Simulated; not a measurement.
# InAs: B_T against temperature, fitted and tested on a withheld row

The database entry behind the starting cell differs from later determinations by our own check (about 0.4 % short), so it need not match the best structure at ambient conditions.

System: InAs, 1 In and 1 As in the cell, space group F-43m. Cell as run: a = 4.423, b = 4.423, c = 4.423 Å, angles 60.0, 60.0, 60.0°, 2 atoms. From the study “InAs (F-43m): thermal expansion from first principles”.

Method: DFT RPBE, scalar-relativistic, plane waves, PAW. Settings shared by all rows: cutoff 487.2 eV, 12×12×12 k-mesh, Methfessel-Paxton occupations, smearing width 0.2 eV, 2×2×2 q-mesh. The program's warnings: phonon interpolation lacks quadrupole term and thermal expansion settings. The q-mesh is coarse, and the expansion can converge slowly with it. C_P at room temperature is 96 % of the classical 3R an atom. In this metal the study includes the electrons' free energy, which adds a term that grows with temperature, so the heat capacities need not level off at 3R. The program warned that the phonons of some cells were interpolated without the dipole term. This functional closes the gap of a crystal that is a semiconductor, so the runs use smearing; on a Γ-centred mesh partly filled states at the band edge can then soften the optical modes and make the results hang on the k-mesh, which was not tested here.

Quasi-harmonic; a, b, c are the run's own cell vectors.

Computed values, one withheld:

| temperature (K) | B_T (GPa) |
| --- | --- |
| 0 | 42.99 |
| 50 | 42.89 |
| 100 | 42.58 |
| 150 | 42.20 |
| 200 | 41.79 |
| 250 | 41.38 |
| 298.15 | 40.98 |
| 300 | 40.97 |
| 350 | 40.55 |
| 400 | 40.13 |
| 450 | 39.72 |
| 500 | 39.30 |
| 550 | 38.88 |
| 600 | ? |
| 650 | 38.06 |
| 700 | 37.64 |
| 750 | 37.23 |
| 800 | 36.82 |

Q: Fit the rows given and predict the B_T at temperature = 600 K.

**Law.** Once most modes are excited, both the growth of the volume and the vibrations' own part of the curvature go almost in proportion to T, so B_T is close to a straight line. Only rows from 300 K up are used. In symbols, B_T = c0 + c1 τ, τ = T/100 K, with B_T in GPa.

**Fit.** Least squares on 10 rows: the means are 5.45 for τ and 38.93 for the value; the sums about the means are Sxx = 27.225 and Sxy = -22.595. So c1 = Sxy/Sxx = -0.82994 and c0 = 38.93 − c1 × 5.45 = 43.4531.

| temperature (K) | τ | computed | fit | computed − fit |
| --- | --- | --- | --- | --- |
| 300 | 3 | 40.97 | 40.963 | 0.007 |
| 350 | 3.5 | 40.55 | 40.548 | 0.002 |
| 400 | 4 | 40.13 | 40.133 | -0.003 |
| 450 | 4.5 | 39.72 | 39.718 | 0.002 |
| 500 | 5 | 39.30 | 39.303 | -0.003 |
| 550 | 5.5 | 38.88 | 38.888 | -0.008 |
| 650 | 6.5 | 38.06 | 38.058 | 0.002 |
| 700 | 7 | 37.64 | 37.644 | -0.004 |
| 750 | 7.5 | 37.23 | 37.229 | 0.001 |
| 800 | 8 | 36.82 | 36.814 | 0.006 |

The modulus falls by 0.83 GPa for each 100 K, 2 % of its value at 300 K.

**Prediction.** At temperature = 600 K, τ = 6, so the law predicts 38.473 GPa. The computed value is 38.47 GPa, within one unit of its last digit of the prediction. The row lies between fitted rows, so this is an interpolation. The miss is of the size of the rounding of the printed values.

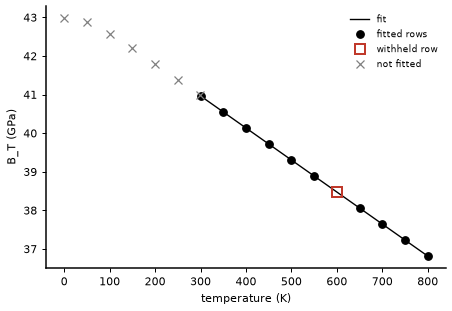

The rows, the fitted law and the withheld row.

Run time: 9.5 min on 4 threads of Arm Neoverse V2, shared host (DFPT phonons and thermal expansion, RPBE, InAs, 2 atoms, k-mesh 12×12×12, cutoff 487.2 eV, q-mesh 2×2×2).

[Hosts, paths, dates, database ids (printed as entryN), source tags and the programs' standing remarks are cut or masked in the printed files.]

[A step with changed settings may run another functional than the one named; its input shows which.]

[Pressures of single members of a volume series are the stress at the run's cutoff; with an incomplete basis they can lie off −dE/dV of the same runs, and they are not shown converged.]
